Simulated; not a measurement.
# Y2C: properties at the relaxed cell, part 3 of 3

Aim: for Y2C, measure the bulk modulus from energies at several volumes.

DFT PBE, scalar-relativistic, plane waves, PAW. Earlier steps stand in the parts before.

## Step 7: Point at V/V0 = 1.10

The input, input.yaml:

```yaml
crystal:
  lattice:
    - [1.8519695461, 1.069235116, 6.4048924035]
    - [-1.8519695461, 1.069235116, 6.4048924035]
    - [0.0, -2.138470232, 6.4048924035]
  atoms:
    - { symbol: "Y", position: [0.2623455057, 0.2623455057, 0.2623455057] }
    - { symbol: "Y", position: [0.7376544943, 0.7376544943, 0.7376544943] }
    - { symbol: C, position: [0.0, 0.0, 0.0] }
basis:
  ecutwfc: 420
kpoints:
  mp_grid: { grid: [15, 15, 15] }
hamiltonian:
  xc: pbe
scf:
  occupations: { method: gaussian, width: 0.1 }
output:
  forces: true
  stress: true
  eigenvalues: true
relax:
  adjacent_minimum: "off"
  f_tol: 0.01
  max_steps: 30
  cell: { stress_tol: 0.1, fix: [volume] }
```

Started as:

```sh
$ dft run input.yaml --threads 1 --pin off --max-ram 2560MiB --backend cpu --events-out ev --progress --plain --runs-dir out
```

The program printed:

```text
Warning: RAYON_NUM_THREADS=1 ignored (pool sized by the plan → 1); use --threads N
basis.fft_grid_basis auto: the FFT boxes are laid along the combinations [[1, 0, -1], [0, 1, -1], [0, 0, 1]] of the cell's own vectors, 3.704, 3.704 and 6.752 Å long. The dense box has 25×25×48 points. Along the cell's own vectors, as sized, it would have 48×48×48, 3.69 times as many. Of the 12 symmetry operations that the crystal satisfies within crystal.symmetry.tolerance (time reversal apart; of a slab, those that keep its plane) the dense box along the cell's own vectors carries 12, and the one as laid loses 8 of those. basis.fft_grid_basis: typed keeps the cell's own vectors: state it where this run's energies or levels are differenced outside the engine with another run's, or held beside a run that keeps those vectors.
Engine: dft, x86_64-unknown-linux-gnu
Pseudopotentials: kind: paw
Pseudopotential: Y, paw, valence charge 11, recommended cutoff 420 eV (normal), Y.paw
Pseudopotential: C, paw, valence charge 4, recommended cutoff 420 eV (normal), C.paw
Functional definition: PBE
  parameter kappa = 0.804
  parameter beta = 0.06672455060314922
  exchange = pbe_x(kappa = kappa, mu = beta*pi^2/3)
  correlation = pbe_c(beta = beta)
Crystal: 3 atoms, lattice volume = 76.097 Å³
Basis set: ecut = 420 eV, 1491 PW (Γ), FFT grids on a1−a3, a2−a3, a3, exchange–correlation on 50×50×96 points (8 copies of the dense FFT grid, shifted against one another)
Bands: 17, of which v1, the nominal top of the filled ones, is band 13 counted from 1 (12 counted from 0)
Symmetry: 12 space group operations
Space group: R-3m (ITA 166), of the structure as read, at distance tolerance 4.2e-5 Å
k-points: 344 of 3375
Non-local potential: Y, projectors of the file, l = 0: 3, l = 1: 2, l = 2: 2, l = 3: 1
Non-local potential: C, projectors of the file, l = 0: 2, l = 1: 2, l = 2: 1
PAW form: soft (Blöchl's): semilocal exchange-correlation on the pseudo side does not see the compensation charge
PAW one-centre angular grid: Y, 590 points (default); XC on 64 Gauss nodes
PAW one-centre angular grid: C, 110 points (default); XC on 64 Gauss nodes
Initial density: superposition of atomic densities (neutral atoms: chi_scale 0, normalization atom), corrected by the library's trained network
Initial wavefunctions: pseudopotential atomic-orbital guess
Functional: x = pbe(κ = 0.804, μ = 0.2195149727645171), c = pbe(β = 0.06672455060314922)
SCF iter   1: F=—  HF=-7949.101317 eV  |F-HF|=—  |Δ(HF+E_count)|=         —  Δρ=1.90e-3  dr2=2.71e-3  ethr=1.77e-3  ⟨swp⟩=4.4  Hψ=25900  notcnv=0
preconditioner: auto → Kerker (q_TF=auto, 2.281 Å⁻¹)  [metal: Δε(μ)=0.011 eV  Ē_g=4.853 eV  σ=0.100 eV  W_gap=0.06  n_scr=16 (ndim 8)  ℏωp=13.5 eV  f_vac=0.000  D(μ)=3.22/eV (n_scr^D=28)]
SCF iter   2: F=—  HF=-7949.099835 eV  |F-HF|=—  |Δ(HF+E_count)|=   1.48e-3  Δρ=1.16e-3  dr2=1.12e-3  ethr=1.04e-5  ⟨swp⟩=2.0  Hψ=11369  notcnv=0
SCF iter   3: F=—  HF=-7949.100252 eV  |F-HF|=—  |Δ(HF+E_count)|=   4.17e-4  Δρ=3.34e-4  dr2=1.36e-4  ethr=4.30e-6  ⟨swp⟩=2.4  Hψ=8230  notcnv=0
SCF iter   4: F=—  HF=-7949.100251 eV  |F-HF|=—  |Δ(HF+E_count)|=   1.11e-6  Δρ=1.40e-4  dr2=2.58e-5  ethr=5.22e-7  ⟨swp⟩=2.0  Hψ=7224  notcnv=0
SCF iter   5: F=—  HF=-7949.100248 eV  |F-HF|=—  |Δ(HF+E_count)|=   3.23e-6  Δρ=8.24e-5  dr2=6.11e-6  ethr=9.92e-8  ⟨swp⟩=2.0  Hψ=7465  notcnv=0
SCF iter   6: F=—  HF=-7949.100247 eV  |F-HF|=—  |Δ(HF+E_count)|=   5.24e-7  Δρ=1.52e-5  dr2=1.25e-7  ethr=2.35e-8  ⟨swp⟩=2.0  Hψ=7499  notcnv=0
SCF iter   7: F=-7949.100247 eV  HF=-7949.100247 eV  |F-HF|=5.33e-10  |Δ(HF+E_count)|=   1.29e-7  Δρ=2.54e-6  dr2=7.28e-9  ethr=3.85e-10  ⟨swp⟩=4.0  Hψ=17846  notcnv=0
SCF 1 converged in 7 iterations: F = -7949.100247 eV  dr2 = 7.28e-9
relax step   1: F+E_penalty+E_count = -7949.10024735 eV  Δ(F+E_penalty+E_count) = +0.000e0 eV  max|allowed force component| = 2.835e-1 eV/Å  Δτ_max = 0.0000 Å  P = -5.373 GPa  Ω = 76.097 Å³  fix = [volume]  reactions: volume -5.373 GPa  (7 SCF iters, dr2 threshold 1.00e-7 eV, accepted)
Basis set: ecut = 420 eV, 1479 PW (Γ), FFT grids on a1−a3, a2−a3, a3, exchange–correlation on 50×50×96 points (8 copies of the dense FFT grid, shifted against one another)
Initial density: handed on by an earlier stage of this run
Initial wavefunctions: those handed on with the density
SCF iter   1: F=—  HF=-7949.067972 eV  |F-HF|=—  |Δ(HF+E_count)|=         —  Δρ=1.62e-2  dr2=8.54e-1  ethr=3.10e-3  ⟨swp⟩=7.1  Hψ=28557  notcnv=0
preconditioner: auto → Kerker (q_TF=auto, 2.281 Å⁻¹)  [metal: Δε(μ)=0.006 eV  Ē_g=5.249 eV  σ=0.100 eV  W_gap=0.03  n_scr=16 (ndim 8)  ℏωp=13.5 eV  f_vac=0.000  D(μ)=3.57/eV (n_scr^D=28)]
SCF iter   2: F=—  HF=-7948.968088 eV  |F-HF|=—  |Δ(HF+E_count)|=   9.99e-2  Δρ=7.69e-3  dr2=2.56e-1  ethr=3.10e-3  ⟨swp⟩=1.0  Hψ=8600  notcnv=0
SCF iter   3: F=—  HF=-7948.926070 eV  |F-HF|=—  |Δ(HF+E_count)|=   4.20e-2  Δρ=2.76e-3  dr2=2.63e-2  ethr=9.83e-4  ⟨swp⟩=2.0  Hψ=7286  notcnv=0
SCF iter   4: F=—  HF=-7948.921772 eV  |F-HF|=—  |Δ(HF+E_count)|=   4.30e-3  Δρ=8.96e-4  dr2=4.67e-4  ethr=1.01e-4  ⟨swp⟩=1.9  Hψ=8005  notcnv=0
SCF iter   5: F=—  HF=-7948.921742 eV  |F-HF|=—  |Δ(HF+E_count)|=   3.02e-5  Δρ=1.93e-4  dr2=4.82e-5  ethr=1.79e-6  ⟨swp⟩=2.3  Hψ=8502  notcnv=0
SCF iter   6: F=—  HF=-7948.921737 eV  |F-HF|=—  |Δ(HF+E_count)|=   5.11e-6  Δρ=4.39e-5  dr2=2.55e-6  ethr=1.85e-7  ⟨swp⟩=2.0  Hψ=7420  notcnv=0
SCF iter   7: F=-7948.921736 eV  HF=-7948.921736 eV  |F-HF|=1.52e-8  |Δ(HF+E_count)|=   8.77e-8  Δρ=1.02e-5  dr2=1.41e-7  ethr=1.15e-9  ⟨swp⟩=5.9  Hψ=27530  notcnv=0
SCF 2 converged in 7 iterations: F = -7948.921736 eV  dr2 = 1.41e-7
relax step   2: F+E_penalty+E_count = -7948.92173642 eV  Δ(F+E_penalty+E_count) = +1.785e-1 eV  max|allowed force component| = 1.581e0 eV/Å  Δτ_max = 0.1407 Å  P = +0.037 GPa  Ω = 76.097 Å³  energy of the carried Pulay correction = -5.140e-18 eV  fix = [volume]  (7 SCF iters, dr2 threshold 3.00e-7 eV, rejected (line search))
iter 1 solved again at ethr=2.04e-3 eV; its pass at ethr=3.10e-3 eV (dr2=5.31e-1 eV) is discarded
SCF iter   1: F=—  HF=-7949.208294 eV  |F-HF|=—  |Δ(HF+E_count)|=         —  Δρ=1.37e-2  dr2=5.36e-1  ethr=2.04e-3  ⟨swp⟩=1.0  Hψ=37129  notcnv=0
preconditioner: auto → Kerker (q_TF=auto, 2.281 Å⁻¹)  [metal: Δε(μ)=0.007 eV  Ē_g=4.693 eV  σ=0.100 eV  W_gap=0.04  n_scr=16 (ndim 8)  ℏωp=13.5 eV  f_vac=0.000  D(μ)=2.73/eV (n_scr^D=22)]
SCF iter   2: F=—  HF=-7949.142358 eV  |F-HF|=—  |Δ(HF+E_count)|=   6.59e-2  Δρ=6.20e-3  dr2=1.55e-1  ethr=2.04e-3  ⟨swp⟩=1.8  Hψ=6545  notcnv=0
SCF iter   3: F=—  HF=-7949.115473 eV  |F-HF|=—  |Δ(HF+E_count)|=   2.69e-2  Δρ=2.66e-3  dr2=3.72e-2  ethr=5.96e-4  ⟨swp⟩=1.7  Hψ=8257  notcnv=0
SCF iter   4: F=—  HF=-7949.108529 eV  |F-HF|=—  |Δ(HF+E_count)|=   6.94e-3  Δρ=9.69e-4  dr2=4.94e-4  ethr=1.43e-4  ⟨swp⟩=1.9  Hψ=7466  notcnv=0
SCF iter   5: F=—  HF=-7949.108450 eV  |F-HF|=—  |Δ(HF+E_count)|=   7.94e-5  Δρ=1.92e-4  dr2=6.72e-5  ethr=1.90e-6  ⟨swp⟩=2.8  Hψ=10588  notcnv=0
SCF iter   6: F=—  HF=-7949.108442 eV  |F-HF|=—  |Δ(HF+E_count)|=   7.18e-6  Δρ=4.65e-5  dr2=3.52e-6  ethr=2.58e-7  ⟨swp⟩=2.0  Hψ=7581  notcnv=0
SCF iter   7: F=—  HF=-7949.108441 eV  |F-HF|=—  |Δ(HF+E_count)|=   1.24e-6  Δρ=9.58e-6  dr2=1.16e-7  ethr=1.35e-8  ⟨swp⟩=2.0  Hψ=7127  notcnv=0
SCF iter   8: F=—  HF=-7949.108441 eV  |F-HF|=—  |Δ(HF+E_count)|=   2.61e-7  Δρ=2.03e-6  dr2=4.71e-9  ethr=4.46e-10  ⟨swp⟩=2.0  Hψ=7272  notcnv=0
SCF iter   9: F=—  HF=-7949.108441 eV  |F-HF|=—  |Δ(HF+E_count)|=  5.28e-10  Δρ=6.19e-7  dr2=4.10e-10  ethr=1.81e-11  ⟨swp⟩=2.0  Hψ=9528  notcnv=0
SCF iter  10: F=-7949.108441 eV  HF=-7949.108441 eV  |F-HF|=1.82e-12  |Δ(HF+E_count)|=  2.18e-11  Δρ=1.31e-7  dr2=1.61e-11  ethr=1.00e-12  ⟨swp⟩=4.1  Hψ=18475  notcnv=0
SCF 3 converged in 10 iterations: F = -7949.108441 eV  dr2 = 1.61e-11
relax step   3: F+E_penalty+E_count = -7949.10844135 eV  Δ(F+E_penalty+E_count) = -8.194e-3 eV  max|allowed force component| = 1.937e-2 eV/Å  Δτ_max = 0.0264 Å  P = -4.525 GPa  Ω = 76.097 Å³  energy of the carried Pulay correction = +2.056e-17 eV  fix = [volume]  reactions: volume -4.525 GPa  (10 SCF iters, accepted)
iter 1 solved again at ethr=1.23e-6 eV; its pass at ethr=3.10e-3 eV (dr2=3.19e-4 eV) is discarded
SCF iter   1: F=—  HF=-7949.108679 eV  |F-HF|=—  |Δ(HF+E_count)|=         —  Δρ=4.09e-4  dr2=3.47e-4  ethr=1.23e-6  ⟨swp⟩=2.0  Hψ=36762  notcnv=0
preconditioner: auto → Kerker (q_TF=auto, 2.281 Å⁻¹)  [metal: Δε(μ)=0.003 eV  Ē_g=4.906 eV  σ=0.100 eV  W_gap=0.02  n_scr=16 (ndim 8)  ℏωp=13.5 eV  f_vac=0.000  D(μ)=3.26/eV (n_scr^D=28)]
SCF iter   2: F=—  HF=-7949.108637 eV  |F-HF|=—  |Δ(HF+E_count)|=   4.25e-5  Δρ=1.88e-4  dr2=9.18e-5  ethr=1.23e-6  ⟨swp⟩=2.0  Hψ=6655  notcnv=0
SCF iter   3: F=—  HF=-7949.108620 eV  |F-HF|=—  |Δ(HF+E_count)|=   1.68e-5  Δρ=9.08e-5  dr2=2.67e-5  ethr=3.53e-7  ⟨swp⟩=2.0  Hψ=6357  notcnv=0
SCF iter   4: F=—  HF=-7949.108615 eV  |F-HF|=—  |Δ(HF+E_count)|=   4.80e-6  Δρ=2.76e-5  dr2=8.88e-7  ethr=1.03e-7  ⟨swp⟩=2.0  Hψ=7217  notcnv=0
SCF iter   5: F=—  HF=-7949.108615 eV  |F-HF|=—  |Δ(HF+E_count)|=   2.49e-7  Δρ=7.98e-6  dr2=5.62e-8  ethr=3.42e-9  ⟨swp⟩=2.0  Hψ=7602  notcnv=0
SCF iter   6: F=-7949.108615 eV  HF=-7949.108615 eV  |F-HF|=9.75e-10  |Δ(HF+E_count)|=   1.02e-8  Δρ=1.36e-6  dr2=2.23e-9  ethr=1.58e-10  ⟨swp⟩=4.1  Hψ=18692  notcnv=0
SCF 4 converged in 6 iterations: F = -7949.108615 eV  dr2 = 2.23e-9
relax step   4: F+E_penalty+E_count = -7949.10861503 eV  Δ(F+E_penalty+E_count) = -1.737e-4 eV  max|allowed force component| = 1.153e-3 eV/Å  Δτ_max = 0.0037 Å  P = -4.403 GPa  Ω = 76.097 Å³  energy of the carried Pulay correction = +1.028e-17 eV  fix = [volume]  reactions: volume -4.403 GPa  (6 SCF iters, dr2 threshold 4.11e-8 eV, accepted)
Initial wavefunctions: pseudopotential atomic-orbital guess (no wavefunctions were taken with the density)
iter 1 solved again at ethr=5.13e-7 eV; its pass at ethr=3.10e-3 eV (dr2=1.33e-4 eV) is discarded
SCF iter   1: F=—  HF=-7949.108630 eV  |F-HF|=—  |Δ(HF+E_count)|=         —  Δρ=1.83e-5  dr2=2.53e-8  ethr=5.13e-7  ⟨swp⟩=3.0  Hψ=40093  notcnv=0
eigensolver tolerance schedule: the retry pair's looser diagonalisation over-reported the residual by 5267.92 of it (diagonalisation noise at 6.83 of the residual, at the tolerance the schedule requests for it); recorded, not acted on — ethr = c·dr2/N_el stays at c = 1.0e-1
preconditioner: auto → Kerker (q_TF=auto, 2.281 Å⁻¹)  [metal: Δε(μ)=0.001 eV  Ē_g=4.901 eV  σ=0.100 eV  W_gap=0.00  n_scr=16 (ndim 8)  ℏωp=13.5 eV  f_vac=0.000  D(μ)=3.27/eV (n_scr^D=28)]
SCF iter   2: F=—  HF=-7949.108629 eV  |F-HF|=—  |Δ(HF+E_count)|=   1.56e-6  Δρ=9.74e-6  dr2=7.33e-9  ethr=9.74e-11  ⟨swp⟩=2.3  Hψ=10906  notcnv=0
SCF iter   3: F=—  HF=-7949.108629 eV  |F-HF|=—  |Δ(HF+E_count)|=   1.17e-7  Δρ=7.75e-7  dr2=2.44e-10  ethr=2.82e-11  ⟨swp⟩=2.1  Hψ=7818  notcnv=0
SCF iter   4: F=-7949.108629 eV  HF=-7949.108629 eV  |F-HF|=6.37e-12  |Δ(HF+E_count)|=  2.67e-10  Δρ=2.78e-7  dr2=5.62e-11  ethr=1.00e-12  ⟨swp⟩=4.9  Hψ=21910  notcnv=0
SCF 5 converged in 4 iterations: F = -7949.108629 eV  dr2 = 5.62e-11
relax step   5: F+E_penalty+E_count = -7949.10862893 eV  Δ(F+E_penalty+E_count) = -1.390e-5 eV  max|allowed force component| = 1.155e-3 eV/Å  Δτ_max = 0.0000 Å  P = -4.403 GPa  Ω = 76.097 Å³  fix = [volume]  reactions: volume -4.403 GPa  stress off target by 7.65e-3 GPa on what of the cell is left free  SCF on the basis re-selected at this cell (its energy is not comparable with the rows above)  (4 SCF iters)
basis re-selected at this cell: Δ(F+E_penalty+E_count) = -1.390e-5 eV, ΔP = -0.000 GPa vs the last step (what re-selecting the basis moved, of the pressure what is left beyond the Pulay correction that the steps carried, after the strain that the cell walked since its last selection, with what the two solves' SCF thresholds leave and, on support functions, any second-order correction that the steps lacked; it is no measure of the basis error at this ecutwfc). This SCF's stress stands 7.65e-3 GPa from its target on what of the cell is left free (relax.cell.stress_tol is 1.00e-1 GPa) and its largest allowed force component is 1.16e-3 eV/Å (relax.f_tol is 1.00e-2 eV/Å): within both
SCF converged after 4 iterations
Free energy (F): -7949.108629 eV
Harris-Foulkes:  -7949.108629 eV  (|F-HF|=6.37e-12)
Internal energy: -7949.092303 eV  (E = F + TS)
E sigma→0 (E₀):  -7949.100466 eV
Entropy (-TS):   -0.016326 eV (-5.442 meV/atom)
Fermi energy:    8.574998 eV
--- Per-component energies (eV) ---
  E_band       = -245.771204
  E_kinetic    = 693.598154
  E_local      = -1599.220743  (includes V_loc(G=0)·N_el)
  E_nonlocal   = 125.691355
  E_hartree    = 551.262004
  E_xc         = -393.813282
  E_vxc        = -456.455494  (∫ρ·V_xc dr)
  E_paw        = -5748.959331  (= ΣΔE_a)
  E_vpaw       = -111.908311  (= ΣTr[D̂ρ^β])
  E_aug_tail   = 0.000010  (compensation charges beyond the density's cutoff)
  E_ewald      = -1577.650471
  E_smearing   = -0.016326  (= −TS)
  E_closure    = 0.000000  (closes the sum)
  Σ components = -7949.108629   (vs F -7949.108629, Δ=0.00e0)
--- Forces (eV/Å), atoms counted from 1 ---
  atom   1  Y      0.00000000    -0.00000000     0.00115528
  atom   2  Y     -0.00000000     0.00000000    -0.00115528
  atom   3  C      0.00000000    -0.00000000     0.00000000
  max |Σ_I F_I| component: 2.17e-19 eV/Å
--- Stress (GPa, compression-positive) ---
       -4.398896       0.000000      -0.000000
        0.000000      -4.398896       0.000000
       -0.000000       0.000000      -4.410377
  P = ⅓ Tr σ = -4.4027 GPa (-44.027 kbar)
--- Band table (eV; the first three rows and the last of 344) ---
  k-point 0: bands = ["-33.7998", "-33.7398", "-14.0761", "-13.6469", "-13.6469", "-13.5904", "-13.5830", "-13.5830", "-0.6815", "5.1568", "6.5654", "7.1162", "7.1162", "10.5025", "10.5126", "10.5126", "12.1333"]
  k-point 1: bands = ["-33.7978", "-33.7390", "-14.0709", "-13.6693", "-13.6526", "-13.5978", "-13.5865", "-13.5847", "-0.6485", "5.2352", "6.4024", "7.1334", "7.2678", "10.3414", "10.5423", "10.5706", "11.6040"]
  k-point 2: bands = ["-33.7921", "-33.7368", "-14.0565", "-13.7241", "-13.6682", "-13.6377", "-13.5901", "-13.5852", "-0.5584", "5.4595", "6.1449", "7.1765", "7.4875", "9.9362", "10.6543", "10.7358", "11.0096"]
  k-point 343: bands = ["-33.7954", "-33.7414", "-14.0280", "-13.6785", "-13.6501", "-13.6244", "-13.5983", "-13.5873", "-0.5901", "4.7837", "7.0163", "7.1588", "7.6607", "9.4961", "10.4071", "10.7075", "11.6576"]
--- Relaxed structure (4 steps of the walk, 3 accepted, 1 SCFs on fresh bases) ---
  F+E_penalty+E_count = -7949.10862893 eV   max|allowed force component| = 1.155e-3 eV/Å   (the final SCF, on the basis selected at the relaxed cell)
  cell:  # Å, volume = 76.0975 Å³
    - [1.8436838511285365, 1.0644513677496261, 6.462590184494912]
    - [-1.8436838511285365, 1.0644513677496261, 6.462590184494912]
    - [1.1161648652962915e-33, -2.128902735499253, 6.462590184494912]
  atoms:
    - { symbol: Y, position: [0.2639087430766839, 0.2639087430766839, 0.2639087430766839] }
    - { symbol: Y, position: [0.7360912569233161, 0.7360912569233161, 0.736091256923316] }
    - { symbol: C, position: [-7.663341613223774e-35, 4.180374818459282e-35, 2.1674187768009524e-35] }
```

Wall time 62 s (1 thread of an x86-64 CPU, shared host); peak memory 0.68 GiB.

The steps of the relaxation:

| step | energy from step 1 (eV/cell) | largest force component (eV/Å) | pressure (GPa) | volume (Å³) |
| --- | --- | --- | --- | --- |
| 1 | 0.0000 | 0.2835 | -5.37 | 76.10 |
| 2 | 0.1785 | 1.5809 | 0.04 | 76.10 |
| 3 | -0.0082 | 0.0194 | -4.53 | 76.10 |
| 4 | -0.0084 | 0.0012 | -4.40 | 76.10 |
| 5 | -0.0084 | 0.0012 | -4.40 | 76.10 |

Step 1 is the start. Step 5 repeats the geometry before it on a plane-wave basis chosen anew for that cell, so its energy need not be comparable with the rows above. Step 2 was tried and not accepted.

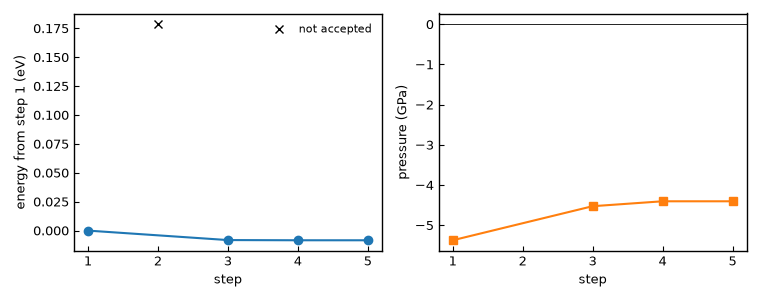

Energy and pressure along the relaxation.

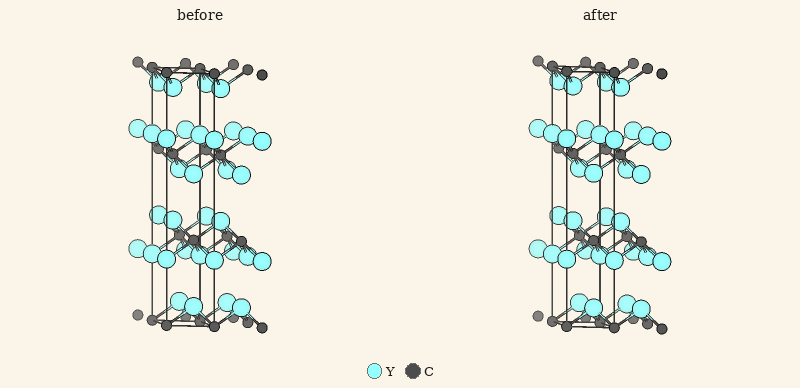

Before and after, at one scale.

Lengths and angles in the start's conventional setting:

|  | before | after | change |
| --- | --- | --- | --- |
| a (Å) | 3.704 | 3.687 | -0.4 % |
| b (Å) | 3.704 | 3.687 | -0.4 % |
| c (Å) | 19.215 | 19.388 | +0.9 % |
| volume (Å³/atom) | 25.37 | 25.37 | 0.0 % |
| shortest distance (Å) | 2.536 | 2.519 | -0.7 % |
| space group (0.01 Å) | R-3m | R-3m | same |

The run keeps the 12 symmetry operations of the start, so it could not have lowered the symmetry.

## Step 8: Volume × 0.88

The input, input.yaml:

```yaml
crystal:
  lattice:
    - [1.7375121565, 1.0031531113, 5.8212171943]
    - [-1.7375121565, 1.0031531113, 5.8212171943]
    - [0.0, -2.0063062225, 5.8212171943]
  atoms:
    - { symbol: "Y", position: [0.2574202058, 0.2574202058, 0.2574202058] }
    - { symbol: "Y", position: [0.7425797942, 0.7425797942, 0.7425797942] }
    - { symbol: C, position: [0.0, 0.0, 0.0] }
basis:
  ecutwfc: 420
kpoints:
  mp_grid: { grid: [15, 15, 15] }
hamiltonian:
  xc: pbe
scf:
  occupations: { method: gaussian, width: 0.1 }
output:
  forces: true
  stress: true
  eigenvalues: true
  write_density: true
  write_potential: true
  elf: true
  volumetric_format: npy
relax:
  adjacent_minimum: "off"
  f_tol: 0.01
  max_steps: 30
  cell: { stress_tol: 0.1, fix: [volume] }
```

Started as:

```sh
$ dft run input.yaml --threads 1 --pin off --max-ram 2560MiB --backend cpu --events-out ev --progress --plain --runs-dir out
```

The program printed, shortened:

```text
[...]
relax step   5: F+E_penalty+E_count = -7948.98535443 eV  Δ(F+E_penalty+E_count) = +3.409e-8 eV  max|allowed force component| = 1.509e-3 eV/Å  Δτ_max = 0.0000 Å  P = +9.727 GPa  Ω = 60.878 Å³  fix = [volume]  reactions: volume +9.727 GPa  stress off target by 2.23e-2 GPa on what of the [...]
SCF converged after 4 iterations
Free energy (F): -7948.985354 eV
[...]
E sigma→0 (E₀):  -7948.977914 eV
[...]
  cell:  # Å, volume = 60.8780 Å³
    - [1.739824534731028, 1.0044881634862968, 5.8057536686717475]
    - [-1.739824534731028, 1.0044881634862968, 5.8057536686717475]
    - [1.1800026643651937e-34, -2.0089763269227268, 5.805753668680376]
  atoms:
    - { symbol: Y, position: [0.25651132781492963, 0.25651132781492963, 0.25651132781492963] }
    - { symbol: Y, position: [0.7434886721850702, 0.7434886721850702, 0.7434886721850702] }
    - { symbol: C, position: [-6.990137179662228e-31, -6.9900063220284e-31, 1.3980104443390205e-30] }
```

It took 50 s on 1 thread of an x86-64 CPU, shared host; peak memory 0.63 GiB.

Axes a, b and c in the maps are those of this run's conventional cell (a, b, c = 3.480, 3.480, 17.417 Å).

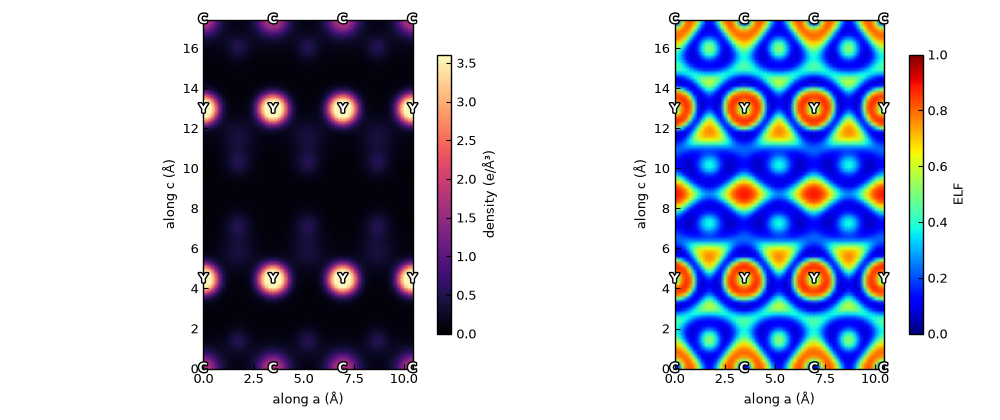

Density (left) and ELF (right) in a lattice plane of the grid's cell (edges 3.48 and 17.42 Å, at 0.000 of the third edge), which holds Y and C. Only atoms in the plane are labelled. Both are smooth fields of the valence electrons: close to the nuclei they are not physical.

Outside the cores ELF peaks at 0.88 between the atoms, 2.5 Å from Y; 0.82 in the shell around C, 0.8 Å from C.

## Step 9: Equation of state

```csv
volume (Å³/atom),energy above the lowest point (meV/atom),pressure (GPa),gap on the mesh (eV)
20.293,76.0,9.73,0.00
20.984,40.6,6.76,0.00
21.676,17.1,4.15,0.00
22.368,4.1,1.91,0.00
23.060,0.0,0.01,0.00
23.752,3.6,-1.65,0.00
24.443,13.6,-2.98,0.00
25.366,35.1,-4.40,0.00
```

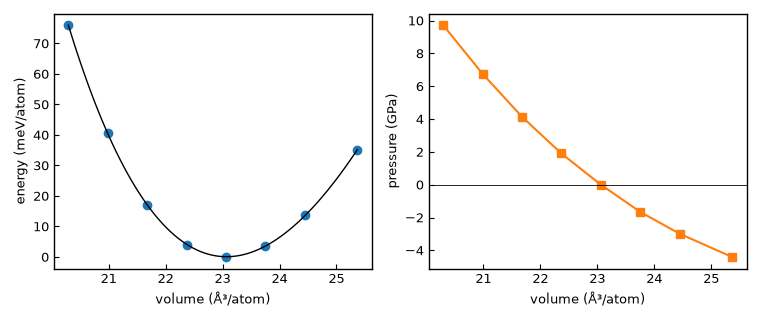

Energy with the third-order Birch-Murnaghan fit and pressure against volume.

## Step 10: Outcome

What follows sums up all 3 parts.

| quantity | value |
| --- | --- |
| equilibrium volume of the fit | 23.07 Å³/atom |
| bulk modulus | 58 GPa |
| its pressure derivative | 4.3 |

**Reading.** The fit puts the minimum at 23.07 Å³/atom with B = 58 GPa and B' = 4.3.
